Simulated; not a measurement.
# How the lattice of AlP takes up heat

AlP in the cubic space group F4̄3m, a = 5.434 Å. The phonons behind the curve were computed with LDA by linear response on a 4 × 4 × 4 mesh of wavevectors (a plane-wave cutoff of 420 eV and 8 × 8 × 8 k-points), at the computed lattice constants.

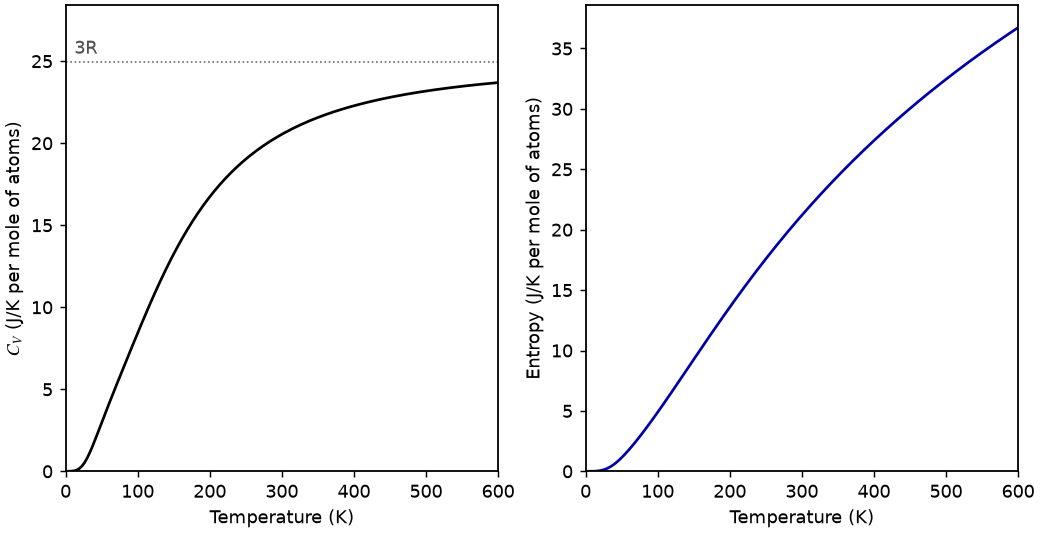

At 300 K the heat capacity is 20.5 J/K per mole of atoms, 82 % of the classical 3R = 24.9. Half of 3R is reached at 141 K and 90 % at 414 K. The highest phonon frequency is 494 cm⁻¹, which corresponds to 711 K: far below that temperature the stiffest modes are hardly excited. The vibrational entropy at 300 K is 21.2 J/K per mole of atoms. The calculation is harmonic and at constant volume, so a measured heat capacity at constant pressure lies somewhat higher at high temperature.

Measured cost: 28 s on 4 threads of Arm Neoverse V2, shared host (DFPT phonons, LDA, AlP, 2 atoms, k-mesh 8×8×8, cutoff 420 eV, q-mesh 4×4×4).
